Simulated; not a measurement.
## GeAs (layers cut from the bulk crystal): converging the G0W0 gap

How do accuracy and time trade against each other in G0W0 on GeAs (layers cut from the bulk crystal)?

Calculated with an electronic-structure code; G0W0 on PBE, plane waves, PAW; PAW set soft_1.

## (1) Set-up

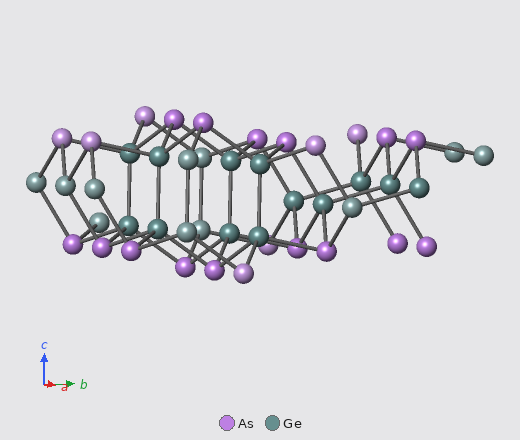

The cell as given, from the side, with the c axis up (arsenic purple, germanium teal). 2×1×1 cells are drawn. Some periodic images of atoms are drawn too.

The cell holds 12 atoms: 6 As and 6 Ge. Cell: a = 3.777 Å, b = 11.104 Å, c = 33.400 Å, α = 90.0°, β = 90.0°, γ = 80.2°. It derives from GeAs. Vacuum lies along c.

As a file:

```cif
data_structure
_symmetry_space_group_name_H-M 'P 1'
_symmetry_Int_Tables_number 1
_cell_length_a 3.7770
_cell_length_b 11.1043
_cell_length_c 33.4000
_cell_angle_alpha 90.000
_cell_angle_beta 90.000
_cell_angle_gamma 80.217
_cell_volume 1380.45
loop_
_atom_site_label
_atom_site_type_symbol
_atom_site_fract_x
_atom_site_fract_y
_atom_site_fract_z
_atom_site_occupancy
As1 As 0.33779 0.32402 0.42385 1
As2 As 0.68036 0.63850 0.44391 1
As3 As 0.99539 0.00861 0.44616 1
Ge4 Ge 0.79000 0.41943 0.45962 1
Ge5 Ge 0.42954 0.14055 0.46642 1
Ge6 Ge 0.16261 0.67424 0.49035 1
Ge7 Ge 0.05471 0.89040 0.50965 1
Ge8 Ge 0.78778 0.42410 0.53358 1
Ge9 Ge 0.42732 0.14521 0.54038 1
As10 As 0.22193 0.55603 0.55384 1
As11 As 0.53696 0.92615 0.55609 1
As12 As 0.87953 0.24062 0.57615 1
```

The structure was relaxed with PBE-D3(BJ). The runs that relaxed it are not among those shown. The Coulomb interaction is cut off across the vacuum.

## (2) 155 empty bands, screening to 13.5 eV

Now the one-shot GW correction: screening in the RPA, then the self-energy of the levels asked for. This step takes PAW set soft_1 files.

Contents of input.yaml:

```yaml
crystal:
  lattice:
    - [3.7769967019, 0.001465152, 0.0]
    - [1.8825768988, 10.9435206287, 0.0]
    - [0.0, 0.0, 33.4]
  atoms:
    - { symbol: As, position: [0.3377932752, 0.3240235495, 0.4238477676] }
    - { symbol: As, position: [0.6803630536, 0.6384978353, 0.4439138007] }
    - { symbol: As, position: [0.9953920771, 0.0086120656, 0.4461584969] }
    - { symbol: Ge, position: [0.7899995234, 0.4194309707, 0.4596190382] }
    - { symbol: Ge, position: [0.4295426329, 0.1405492731, 0.4664212693] }
    - { symbol: Ge, position: [0.1626127638, 0.6742427213, 0.4903504777] }
    - { symbol: Ge, position: [0.0547098829, 0.8904017854, 0.5096495223] }
    - { symbol: Ge, position: [0.7877800137, 0.4240952335, 0.5335787307] }
    - { symbol: Ge, position: [0.4273231233, 0.145213536, 0.5403809618] }
    - { symbol: As, position: [0.2219305696, 0.556032441, 0.5538415031] }
    - { symbol: As, position: [0.5369595931, 0.9261466714, 0.5560861993] }
    - { symbol: As, position: [0.8795293714, 0.2406209572, 0.5761522324] }
  periodic: [true, true, false]
kpoints:
  mp_grid: { grid: [4, 2, 1] }
hamiltonian:
  xc: pbe
  pseudopotentials: { kind: paw, paw: { folder: soft_1 } }
scf:
  occupations: { method: fixed }
gw:
  n_empty_bands: 155
  ecut_chi: 13.5
  qp_bands: [v4, c4]
  qp_kpoints: band_edges
  screening: { model: contour_deformation }
```

Launch:

```console
dft run input.yaml --threads 4 --pin off --max-ram 17510MiB --backend cpu --events-out ev --progress --plain --runs-dir out
```

Numbers of over 12 decimals in the logs are rounded to 6 here.

Log:

```text
Engine: dft, x86_64-unknown-linux-gnu
Pseudopotentials: kind: paw
Pseudopotential: As, paw, valence charge 15, recommended cutoff 420 eV (normal), soft_1/As.paw
Pseudopotential: Ge, paw, valence charge 14, recommended cutoff 420 eV (normal), soft_1/Ge.paw
Functional definition: PBE
  parameter kappa = 0.804
  parameter beta = 0.066725
  exchange = pbe_x(kappa = kappa, mu = beta*pi^2/3)
  correlation = pbe_c(beta = beta)
Crystal: 12 atoms, lattice volume = 1380.451 Å³
Basis set: ecut = 420 eV, 27097 PW (Γ)
Bands: 105, of which v1, the nominal top of the filled ones, is band 87 counted from 1 (86 counted from 0)
Symmetry: 2 space group operations
Space group: P-1 (ITA 2), of the structure as read, at distance tolerance 1.1e-4 Å
k-points: 6 of 8
Non-local potential: As, projectors of the file, l = 0: 2, l = 1: 2, l = 2: 3, l = 3: 1
Non-local potential: Ge, projectors of the file, l = 0: 2, l = 1: 2, l = 2: 3, l = 3: 1
PAW form: soft (Blöchl's): semilocal exchange-correlation on the pseudo side does not see the compensation charge
PAW one-centre angular grid: As, 590 points (default); XC on 64 Gauss nodes
PAW one-centre angular grid: Ge, 590 points (default); XC on 64 Gauss nodes
Initial density: superposition of atomic densities (neutral atoms: chi_scale 0, normalization atom)
Initial wavefunctions: pseudopotential atomic-orbital guess
Functional: x = pbe(κ = 0.804, μ = 0.219515), c = pbe(β = 0.066725)
iter 1 solved again at ethr=1.56e-3 eV; its pass at ethr=3.10e-3 eV (dr2=2.72e0 eV) is discarded
SCF iter   1: F=—  HF=-54907.418670 eV  |F-HF|=—  |Δ(HF+E_count)|=         —  Δρ=1.45e-2  dr2=2.72e0  ethr=1.56e-3  ⟨swp⟩=1.3  Hψ=2904  notcnv=0  defer=76
preconditioner: auto → Resta (q_TF=auto, 1.932 Å⁻¹)  ε∞=1.7  [insulator: Δε(μ)=1.508 eV  Ē_g=9.107 eV  n_scr=166 (ndim 8)  ℏωp=7.3 eV  f_vac=0.759  ε∞_Penn≈1.7  vacuum switching on, ρ_ref=6.0e-3 e/Å³]
SCF iter   2: F=—  HF=-54907.049246 eV  |F-HF|=—  |Δ(HF+E_count)|=   3.69e-1  Δρ=7.60e-3  dr2=6.15e-1  ethr=1.56e-3  ⟨swp⟩=3.0  Hψ=777  notcnv=0  defer=94
SCF iter   3: F=—  HF=-54907.099654 eV  |F-HF|=—  |Δ(HF+E_count)|=   5.04e-2  Δρ=2.62e-3  dr2=6.26e-1  ethr=3.54e-4  ⟨swp⟩=4.3  Hψ=854  notcnv=0  defer=96
SCF iter   4: F=—  HF=-54906.997014 eV  |F-HF|=—  |Δ(HF+E_count)|=   1.03e-1  Δρ=7.72e-4  dr2=2.98e-2  ethr=3.54e-4  ⟨swp⟩=3.8  Hψ=874  notcnv=0  defer=94
SCF iter   5: F=—  HF=-54906.992993 eV  |F-HF|=—  |Δ(HF+E_count)|=   4.02e-3  Δρ=3.38e-4  dr2=2.03e-3  ethr=1.71e-5  ⟨swp⟩=3.8  Hψ=853  notcnv=0  defer=96
SCF iter   6: F=—  HF=-54906.993553 eV  |F-HF|=—  |Δ(HF+E_count)|=   5.60e-4  Δρ=1.81e-4  dr2=5.64e-4  ethr=1.17e-6  ⟨swp⟩=3.0  Hψ=844  notcnv=0  defer=96
SCF iter   7: F=—  HF=-54906.993749 eV  |F-HF|=—  |Δ(HF+E_count)|=   1.96e-4  Δρ=6.83e-5  dr2=6.69e-5  ethr=3.24e-7  ⟨swp⟩=2.5  Hψ=735  notcnv=0  defer=91
SCF iter   8: F=—  HF=-54906.993796 eV  |F-HF|=—  |Δ(HF+E_count)|=   4.71e-5  Δρ=2.22e-5  dr2=1.01e-5  ethr=3.85e-8  ⟨swp⟩=3.0  Hψ=970  notcnv=0  defer=82
SCF iter   9: F=—  HF=-54906.993802 eV  |F-HF|=—  |Δ(HF+E_count)|=   6.27e-6  Δρ=6.83e-6  dr2=8.61e-7  ethr=5.78e-9  ⟨swp⟩=2.7  Hψ=873  notcnv=0  defer=82
SCF iter  10: F=—  HF=-54906.993803 eV  |F-HF|=—  |Δ(HF+E_count)|=   8.46e-7  Δρ=3.22e-6  dr2=3.46e-7  ethr=4.95e-10  ⟨swp⟩=3.5  Hψ=1194  notcnv=0  defer=83
SCF iter  11: F=-54906.993803 eV  HF=-54906.993803 eV  |F-HF|=1.16e-8  |Δ(HF+E_count)|=   7.67e-8  Δρ=9.87e-7  dr2=1.45e-8  ethr=5.75e-11  ⟨swp⟩=18.8  Hψ=3237  notcnv=0
SCF 1 converged in 11 iterations: F = -54906.993803 eV  dr2 = 1.45e-8
  greatest PAW one-centre occupation: 0.999 electrons in one spin orbital (limit 2), on the As atom at site 10 (counted from 0), in its partial waves of l = 2
NSCF: frozen V_eff on 6 k-points
G₀W₀ screening: q 1/6
[... further progress lines ...]
NSCF: frozen V_eff on 1 k-points
SCF converged after 11 iterations
Free energy (F): -54906.993803 eV
Harris-Foulkes:  -54906.993803 eV  (|F-HF|=1.16e-8)
Internal energy: -54906.993803 eV  (E = F + TS)
E sigma→0 (E₀):  -54906.993803 eV
Fermi energy:    -5.129690 eV
--- Per-component energies (eV) ---
  E_band       = -4717.978844
  E_kinetic    = 1135.140287
  E_local      = -449243.459936  (includes V_loc(G=0)·N_el)
  E_nonlocal   = -1052.050212
  E_hartree    = 223846.352367
  E_xc         = -848.679893
  E_vxc        = -827.717583  (∫ρ·V_xc dr)
  E_paw        = -24160.573378  (= ΣΔE_a)
  E_vpaw       = -2422.605352  (= ΣTr[D̂ρ^β])
  E_aug_tail   = 0.000049  (compensation charges beyond the density's cutoff)
  E_ewald      = 195416.276913
  E_smearing   = -0.000000  (= −TS)
  E_closure    = -0.000000  (closes the sum)
  Σ components = -54906.993803   (vs F -54906.993803, Δ=0.00e0)
--- Band table (eV; the first three rows and the last of 6) ---
  k-point 0: bands = [... 83 lower, -5.7212, -5.6452, -5.5287, -5.4528, -3.6515, -3.6372, -3.4106, -3.0907, ... 14 higher]
  k-point 1: bands = [... 83 lower, -5.6307, -5.4688, -5.3536, -5.1297, -3.6146, -3.5631, -3.3717, -3.0771, ... 14 higher]
  k-point 2: bands = [... 83 lower, -6.2962, -6.1464, -5.9820, -5.7218, -3.0666, -2.8707, -2.7972, -2.5325, ... 14 higher]
  k-point 5: bands = [... 83 lower, -6.6243, -6.5569, -6.1507, -6.1113, -3.5587, -3.3321, -3.2630, -2.6380, ... 14 higher]
  ° read free of the cell's end (the report's vacuum.weakly_bound_levels)
--- G₀W₀: contour deformation, 6 samples at zero and on the imaginary axis and 1 off it, 8 q-points, 155 empty bands' worth ---
  eigenvalues of the whole cell's RPA ε∞ on this k-mesh (on a slab, of 1 + 4πα/V) = 1.1884, 3.8892, 5.3043; static W/v taken at q = 0 is 0.441917
  gw.qp_kpoints: band_edges: 5 of 6 stored k-points solved, in 1 pass; an edge of the gap read off the rows below is read off those points alone
    valence top: of the k-points left out ik 2 came nearest to being solved in a further pass, in band 87 (counted from 1, as in the quasiparticle table): it holds the edge there only if its correction is more favourable than any solved in that band by at least 0.592 eV; those differ by 0.201 eV
    conduction bottom: of the k-points left out ik 2 came nearest to being solved in a further pass, in band 88 (counted from 1, as in the quasiparticle table): it holds the edge there only if its correction is more favourable than any solved in that band by at least 0.565 eV; those differ by 0.149 eV
    ik  band        ε_KS         Σx   Σc(E_QP)       V_xc       Z   E_QP_lin       E_QP  E_QP is
     0    84     -5.7212   -16.1063     2.0790   -14.3006  0.7508    -5.4498    -5.4478  root
     0    85     -5.6452   -16.1743     2.0263   -14.4229  0.7514    -5.3723    -5.3703  root
     0    86     -5.5287   -16.1620     2.0443   -14.4166  0.7532    -5.2322    -5.2298  root
     0    87     -5.4528   -14.4869     1.7101   -12.9534  0.7511    -5.2771    -5.2763  root
     0    88     -3.6515    -9.1914    -2.7170   -12.9482  0.7674    -2.5678    -2.6116  root
     0    89     -3.6372    -8.2934    -2.7084   -11.8986  0.7638    -2.7105    -2.7404  root
     0    90     -3.4106    -9.4715    -2.6488   -13.1738  0.7578    -2.3076    -2.3570  root
     0    91     -3.0907    -8.4200    -2.8539   -12.2482  0.7595    -2.0757    -2.1164  root
     1    84     -5.6307   -16.1937     2.0429   -14.4263  0.7514    -5.3572    -5.3552  root
     1    85     -5.4688   -14.6084     1.7402   -13.0643  0.7503    -5.2738    -5.2728  root
     1    86     -5.3536   -16.2285     1.9725   -14.5753  0.7550    -5.0370    -5.0344  root
     1    87     -5.1297   -15.4405     1.6718   -14.1212  0.7622    -4.7800    -4.7772  root
     1    88     -3.6146    -9.3249    -2.5565   -12.8808  0.7613    -2.5751    -2.6153  root
     1    89     -3.5631    -9.1458    -2.6286   -12.7884  0.7654    -2.5073    -2.5491  root
     1    90     -3.3717    -8.3278    -2.8327   -12.1003  0.7625    -2.3967    -2.4318  root
     1    91     -3.0771    -9.0339    -2.9661   -13.1235  0.7617    -1.8953    -1.9535  root
     3    84     -6.3629   -15.1112     2.1429   -13.0840  0.7370    -6.2477    -6.2473  root
     3    85     -6.1890   -15.2960     2.0812   -13.3827  0.7409    -6.0220    -6.0212  root
     3    86     -5.9259   -15.2490     1.9524   -13.5156  0.7485    -5.7081    -5.7068  root
     3    87     -5.6840   -15.0011     1.8968   -13.3030  0.7475    -5.4864    -5.4853  root
     3    88     -3.2499    -8.0789    -2.7177   -11.6875  0.7642    -2.3294    -2.3589  root
     3    89     -3.1732    -8.1693    -2.7366   -11.8209  0.7637    -2.2265    -2.2582  root
     3    90     -2.8995    -9.3578    -2.7500   -13.2077  0.7572    -1.7423    -1.7996  root
     3    91     -2.4801    -9.3779    -2.8104   -13.3119  0.7555    -1.2946    -1.3566  root
[...]
5    84     -6.6243   -15.2389     2.2999   -13.0395  0.7275    -6.5241    -6.5237  root
     5    85     -6.5569   -15.3709     2.1477   -13.4140  0.7444    -6.3672    -6.3660  root
     5    86     -6.1507   -15.1307     2.0800   -13.2135  0.7398    -5.9888    -5.9879  root
     5    87     -6.1113   -15.0600     2.0711   -13.1403  0.7396    -5.9606    -5.9599  root
     5    88     -3.5587    -9.0336    -2.6137   -12.6200  0.7620    -2.5486    -2.5859  root
     5    89     -3.3321    -9.3009    -2.6449   -12.9765  0.7628    -2.2584    -2.3014  root
     5    90     -3.2630    -8.8870    -2.7183   -12.6101  0.7587    -2.2148    -2.2582  root
     5    91     -2.6380    -7.7110    -2.8610   -11.4459  0.7605    -1.7335    -1.7640  root
```

The job ended after 2.6 min (4 threads of Intel Xeon Platinum 8488C (Sapphire Rapids), shared host; peak memory 4.6 GiB; 9.9 min of CPU time).

The column dr2 measures how far the density is from self-consistency, as an energy; F and HF (Harris–Foulkes) agree once it is small.

Numbers from this step:

- bands summed: 242
- plane waves in the screening matrix: 147
- q-points in the mesh: 8
- G0W0 gap on the mesh: 2.037 eV
- k of the valence top: 0, -0.5, 0
- k of the conduction bottom: 0, 0, 0
- starting gap on the mesh: 1.478 eV
- Z at the valence top: 0.7622
- Z at the conduction bottom: 0.7638
- least direct G0W0 gap on the computed points: 2.162 eV

The gap on the mesh goes from 1.48 eV to 2.04 eV, a correction of +0.56 eV. Between the two edge states, bare exchange in place of the xc potential would open the gap by 4.92 eV, and correlation takes back 4.38 eV.

## (3) 439 empty bands, screening to 27 eV

Another rung: the empty bands reach about as high as the screening cutoff, so the two stay in balance.

input.yaml, as its differences from that of step 2:

```diff
@@ -27,4 +27,4 @@
 gw:
-  n_empty_bands: 155
-  ecut_chi: 13.5
+  n_empty_bands: 439
+  ecut_chi: 27.0
   qp_bands: [v4, c4]
```

Log:

```text
[...]
Crystal: 12 atoms, lattice volume = 1380.451 Å³
Basis set: ecut = 420 eV, 27097 PW (Γ)
Bands: 105, of which v1, the nominal top of the filled ones, is band 87 counted from 1 (86 counted from 0)
Symmetry: 2 space group operations
[...]
k-points: 6 of 8
[...]
SCF iter  11: F=-54906.993803 eV  HF=-54906.993803 eV  |F-HF|=1.16e-8  |Δ(HF+E_count)|=   7.67e-8  Δρ=9.87e-7  dr2=1.45e-8  ethr=5.75e-11  ⟨swp⟩=18.8  Hψ=3237  notcnv=0
SCF 1 converged in 11 iterations: F = -54906.993803 eV  dr2 = 1.45e-8
[...]
NSCF: frozen V_eff on 6 k-points
G₀W₀ screening: q 1/6
[... further progress lines ...]
[...]
SCF converged after 11 iterations
Free energy (F): -54906.993803 eV
[...]
Internal energy: -54906.993803 eV  (E = F + TS)
E sigma→0 (E₀):  -54906.993803 eV
Fermi energy:    -5.129690 eV
[...]
--- Band table (eV; the first three rows and the last of 6) ---
  k-point 0: bands = [... 83 lower, -5.7212, -5.6452, -5.5287, -5.4528, -3.6515, -3.6372, -3.4106, -3.0907, ... 14 higher]
  k-point 1: bands = [... 83 lower, -5.6307, -5.4688, -5.3536, -5.1297, -3.6146, -3.5631, -3.3717, -3.0771, ... 14 higher]
  k-point 2: bands = [... 83 lower, -6.2962, -6.1464, -5.9820, -5.7218, -3.0666, -2.8707, -2.7972, -2.5325, ... 14 higher]
  k-point 5: bands = [... 83 lower, -6.6243, -6.5569, -6.1507, -6.1113, -3.5587, -3.3321, -3.2630, -2.6380, ... 14 higher]
  ° read free of the cell's end (the report's vacuum.weakly_bound_levels)
[...]
0    84     -5.7212   -16.1063     1.8515   -14.3006  0.7361    -5.6754    -5.6753  root
     0    85     -5.6452   -16.1743     1.8015   -14.4229  0.7368    -5.5951    -5.5950  root
     0    86     -5.5287   -16.1620     1.8106   -14.4166  0.7383    -5.4636    -5.4635  root
     0    87     -5.4528   -14.4869     1.4979   -12.9534  0.7368    -5.4885    -5.4885  root
     0    88     -3.6515    -9.1914    -2.9845   -12.9482  0.7558    -2.8585    -2.8791  root
     0    89     -3.6372    -8.2934    -2.9585   -11.8986  0.7520    -2.9766    -2.9904  root
     0    90     -3.4106    -9.4715    -2.8978   -13.1738  0.7444    -2.5815    -2.6060  root
     0    91     -3.0907    -8.4200    -3.1269   -12.2482  0.7477    -2.3712    -2.3895  root
[...]
5    88     -3.5587    -9.0336    -2.8547   -12.6200  0.7492    -2.8084    -2.8270  root
     5    89     -3.3321    -9.3009    -2.9089   -12.9765  0.7497    -2.5448    -2.5654  root
     5    90     -3.2630    -8.8870    -2.9673   -12.6101  0.7454    -2.4859    -2.5073  root
     5    91     -2.6380    -7.7110    -3.1617   -11.4459  0.7483    -2.0529    -2.0647  root
```

It took 5.3 min on 4 threads; peak memory 9.3 GiB.

Numbers from this step:

- bands summed: 526
- plane waves in the screening matrix: 453
- q-points in the mesh: 8
- G0W0 gap on the mesh: 2.038 eV
- k of the valence top: 0, -0.5, 0
- k of the conduction bottom: 0, 0, 0
- starting gap on the mesh: 1.478 eV
- Z at the valence top: 0.7464
- Z at the conduction bottom: 0.7520
- least direct G0W0 gap on the computed points: 2.175 eV

Against the run with 4×2×1 mesh, 155 empty bands, screening to 13.5 eV, PAW set soft_1 files, the gap moves by +0.002 eV.

[end of part 1 of 2]

[Paths, hosts, dates, memory and timing lines, banners, echoed tables and standing remarks are left out of the program output.]

[Logs are printed without paths, hosts, clocks, repeated set-up lines and the standing remarks that a program may print on its own settings, such as how far it seeks lower states.]

[Runs of the session that timed out or met a known fault of the program may be left out.]

[Cells called generated may have been cut or substituted from an entry of the Crystallography Open Database or the Materials Project.]

[Hosts, paths, dates, database ids (printed as entryN), source tags and the programs' standing remarks are cut or masked in the printed files.]
